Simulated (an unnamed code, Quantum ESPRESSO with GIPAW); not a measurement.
# Ca3SiO5: NMR parameters from first principles, part 2 of 2

Aim: the magnetic shielding tensor of every site in Ca3SiO5 and the field gradients at its nuclei.

Quantum ESPRESSO with GIPAW; PBEsol.

So far. Step 3 (Shieldings): An axis of order three or more runs through Si, O(2) and O(3), so two principal values coincide and the skew is ±1. In this run the largest span is that of O(2) (site symmetry 3m), with principal values 55.8, 117.5 and 117.5 ppm. On O(1) the most shielded direction lies 7° off its short bond to Si. On O(2) the least shielded direction lies along its short bond to Si.

### 4. Electric field gradients

Level of this step: DFT, PBEsol, plane-wave PAW, default files, scalar-relativistic, field gradients (unnamed code).

43Ca and 17O have a quadrupole moment, which couples to the field gradient and broadens the lines. The gradient is a property of the ground-state density and needs no response; it is taken from a second code that counts the whole PAW charge. C_Q = eQV_zz/h, with Q = -0.0408 barn for 43Ca, -0.02558 barn for 17O.

This step: DFT, PBEsol, plane-wave PAW, default files (PAW set soft_2), scalar-relativistic, field gradients (unnamed code), on the same atoms.

Input file input.yaml:

```yaml
crystal:
  lattice:
    - [7.2509238333, 0.0, 0.0]
    - [-3.6254619167, 6.2794842406, 0.0]
    - [0.0, 0.0, 5.557785]
  atoms:
    - { symbol: Ca, position: [0.1501631731, 0.3003263561, 0.7682895466] }
    - { symbol: Ca, position: [0.6996736439, 0.8498368169, 0.7682895466] }
    - { symbol: Ca, position: [0.8498368169, 0.1501631731, 0.2682895466] }
    - { symbol: Ca, position: [0.1501631731, 0.8498368169, 0.7682895466] }
    - { symbol: Ca, position: [0.3003263561, 0.1501631731, 0.2682895466] }
    - { symbol: Ca, position: [0.8498368169, 0.6996736439, 0.2682895466] }
    - { symbol: Si, position: [0.33333333, 0.66666667, 0.2342554002] }
    - { symbol: Si, position: [0.66666667, 0.33333333, 0.7342554002] }
    - { symbol: O, position: [0.2090314492, 0.4180629083, 0.3331736694] }
    - { symbol: O, position: [0.5819370917, 0.7909685408, 0.3331736694] }
    - { symbol: O, position: [0.33333333, 0.66666667, 0.9338243179] }
    - { symbol: O, position: [0.2090314492, 0.7909685408, 0.3331736694] }
    - { symbol: O, position: [0.7909685408, 0.2090314492, 0.8331736694] }
    - { symbol: O, position: [0.66666667, 0.33333333, 0.4338243179] }
    - { symbol: O, position: [0.4180629083, 0.2090314492, 0.8331736694] }
    - { symbol: O, position: [0.0, 0.0, 0.5261896339] }
    - { symbol: O, position: [0.0, 0.0, 0.0261896339] }
    - { symbol: O, position: [0.7909685408, 0.5819370917, 0.8331736694] }
kpoints:
  mp_grid: { grid: [4, 4, 4] }
scf:
  occupations: { method: fixed }
hamiltonian:
  xc: pbesol
  pseudopotentials: { kind: paw, frozen_core: stored }
output:
  forces: false
  stress: false
  efg: { quadrupole_moments_barn: { Ca: -0.0408, O: -0.02558 } }
```

Run with:

```console
dft run input.yaml --threads 4 --pin off --max-ram 16384MiB --backend cpu --events-out ev --progress --plain --runs-dir out
```

The log of the run:

```text
[... set-up, SCF cycles and energies left out ...]
--- PAW observables at the nuclei: V_zz in 10²¹ V/m², potentials from the cell's mean, atoms counted from 1 ---
  atom   1  Ca V_zz =    -2.481481   η = 0.7250   by run symmetry: allowed   C_q = +2.4481 MHz
  atom   2  Ca V_zz =    -2.481481   η = 0.7250   by run symmetry: allowed   C_q = +2.4481 MHz
  atom   3  Ca V_zz =    -2.481481   η = 0.7250   by run symmetry: allowed   C_q = +2.4481 MHz
  atom   4  Ca V_zz =    -2.481481   η = 0.7250   by run symmetry: allowed   C_q = +2.4481 MHz
  atom   5  Ca V_zz =    -2.481481   η = 0.7250   by run symmetry: allowed   C_q = +2.4481 MHz
  atom   6  Ca V_zz =    -2.481481   η = 0.7250   by run symmetry: allowed   C_q = +2.4481 MHz
  atom   7  Si V_zz =    +0.301836   η = 0.0000   by run symmetry: allowed
  atom   8  Si V_zz =    +0.301836   η = 0.0000   by run symmetry: allowed
  atom   9  O  V_zz =    +3.999700   η = 0.2121   by run symmetry: allowed   C_q = -2.4739 MHz
  atom  10  O  V_zz =    +3.999700   η = 0.2121   by run symmetry: allowed   C_q = -2.4739 MHz
  atom  11  O  V_zz =    +4.477773   η = 0.0000   by run symmetry: allowed   C_q = -2.7696 MHz
  atom  12  O  V_zz =    +3.999700   η = 0.2121   by run symmetry: allowed   C_q = -2.4739 MHz
  atom  13  O  V_zz =    +3.999700   η = 0.2121   by run symmetry: allowed   C_q = -2.4739 MHz
  atom  14  O  V_zz =    +4.477773   η = 0.0000   by run symmetry: allowed   C_q = -2.7696 MHz
  atom  15  O  V_zz =    +3.999700   η = 0.2121   by run symmetry: allowed   C_q = -2.4739 MHz
  atom  16  O  V_zz =    -2.201568   η = 0.0000   by run symmetry: allowed   C_q = +1.3617 MHz
  atom  17  O  V_zz =    -2.201568   η = 0.0000   by run symmetry: allowed   C_q = +1.3617 MHz
  atom  18  O  V_zz =    +3.999700   η = 0.2121   by run symmetry: allowed   C_q = -2.4739 MHz
[the lines on potentials at the nuclei are left out]
```

It took 4.8 s on 4 threads of Arm Neoverse V1, shared host; peak memory 0.69 GiB; 18 s of CPU time.

Among nuclei of half-integer spin the second-order effect is largest for 43Ca on Ca (spin 7/2, C_Q 2.45 MHz): at 9.4 T it moves the centre of gravity of the MAS line by -25 ppm from δ_iso, and by a quarter of that at twice the field, by δ_Q = −(3/40)(C_Q/ν0)²(1 + η²/3)[I(I+1) − 3/4]/[I²(2I−1)²] × 10⁶ ppm with ν0 = 27.0 MHz.

### 5. From shieldings to shifts

Spectra are read against a reference compound, and shifts rise as shieldings fall. A slope other than one corrects for the functional's tendency to overstate or understate differences of shielding.

To turn shieldings into shifts, lines fitted to measured solids are used. 29Si: δ = (325.3 − σ), zero at TMS, fitted to 10 measured values, from Al2Si2O5(OH)4, BaSiO3, CaAl2Si2H4O10, Li2Si2O5, LiAlSi2O6, Na2Si2O5, SiO2 and SrLi2SiO4, with a scatter of 1.6 ppm r.m.s., with σ taken with the shape term of a sphere (6.6 ppm here); 43Ca: δ = (1116 − σ) / 1.218, zero at aqueous Ca2+, fitted to 5 measured values, from CaCl2, CaCrO4, Ca(OH)2, CaSO4·2H2O and CaO, with a scatter of 6.0 ppm r.m.s., with σ taken with the shape term of a sphere (6.6 ppm here). Kinds of site that fitted badly were split off after the misses were seen, so the scatter is that of the points kept.

Covalently bonded atoms count as neighbours within 1.18 times the sum of their radii. Otherwise a cation's neighbours lie within 1.2 times its shortest bond (1.3 for large cations, each anion's radius taken off where they differ), and an anion's are the cations that count it.

| site | atom no. | atoms in cell | surroundings | bonds (Å) | δ_iso (ppm) | C_Q (MHz) | η_Q |
| --- | --- | --- | --- | --- | --- | --- | --- |
| Ca | 1 | 6 | CaO6 | 2.32 to 2.53 | 82 | 2.45 | 0.73 |
| Si | 7 | 2 | SiO4, Q0 | 1.66 to 1.67 | -67.8 | - | - |
| O(1) | 9 | 6 | non-bridging on Si; 4 neighbours | 1.66 to 2.53 | - | -2.47 | 0.21 |
| O(2) | 11 | 2 | non-bridging on Si; 4 neighbours | 1.67 to 2.48 | - | -2.77 | 0.00 |
| O(3) | 16 | 2 | bound to Ca6 | 2.32 to 2.37 | - | 1.36 | 0.00 |

By surroundings the O shieldings are 6-coordinate: -158.5; non-bridging on Si: 87.6 to 96.9 ppm.

Simulated spectrum, 29Si MAS at 15 kHz, 18.8 T (159.2 MHz), lines broadened by 0.8 ppm; rigid lattice, with dipolar and J couplings left out: a single narrow line at -67.8 ppm.

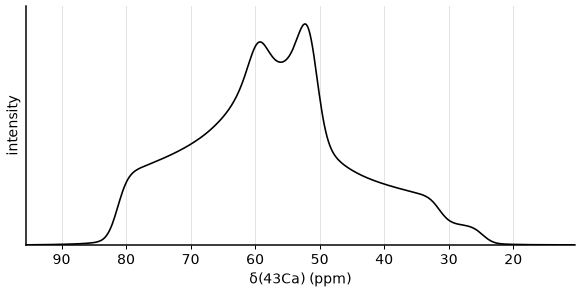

Simulated spectrum: 43Ca fast MAS, 9.4 T (27.0 MHz), central transition to second order, lines broadened by 3 ppm; rigid lattice, with dipolar and J couplings and satellite transitions left out. Most prominent maxima (ppm: height): 59.2: 0.92, 52.3: 1.00.

### 6. Summary of results

```
29Si shift                       : -67.8 ppm
43Ca shift                       : 82 ppm
43Ca size of C_Q                 : 2.45 MHz
17O shielding without shape term : -158.5, 87.6, 96.9 ppm
17O size of C_Q                  : 1.36, 2.47, 2.77 MHz
```

**Reading.** 29Si has one site (SiO4, Q0), with isotropic shift -67.8 ppm. 43Ca has one site (CaO6), with isotropic shift 82 ppm and C_Q 2.45 MHz. No sound run at another cutoff or mesh is at hand, so convergence rests on the f-sum rule and on experience with these files. Semilocal functionals place the empty 3d states of Ca too low, which is known to deshield neighbouring O too much. In PBE checks against another PAW code, field gradients made this way came out (cores as stored) 4 to 9 % larger on O (three silicas and corundum) and 6 % smaller on Al (corundum alone). This build of gipaw.x prints that it is not audited and that its numbers are no references by themselves. It also reports spline_ps as false although the input sets it; why was not traced. The field gradients use PAW files made for PBE. The sphere term behind these shifts is unreliable in hexagonal and trigonal cells, by up to a few ppm.

[Banner, clock, file and message-heading lines were taken out of the pw.x and gipaw.x logs.]

[Logs are printed without paths, hosts, clocks, repeated set-up lines and the standing remarks that a program may print on its own settings, such as how far it seeks lower states.]

[Hosts, paths, dates, database ids (printed as entryN), source tags and the programs' standing remarks are cut or masked in the printed files.]

[Where no reference line passes its bar on scatter, no shift is given, so a measured shift of this compound may stand uncompared.]

[This study's Quantum ESPRESSO runs used a patched development version (8.0dev).]
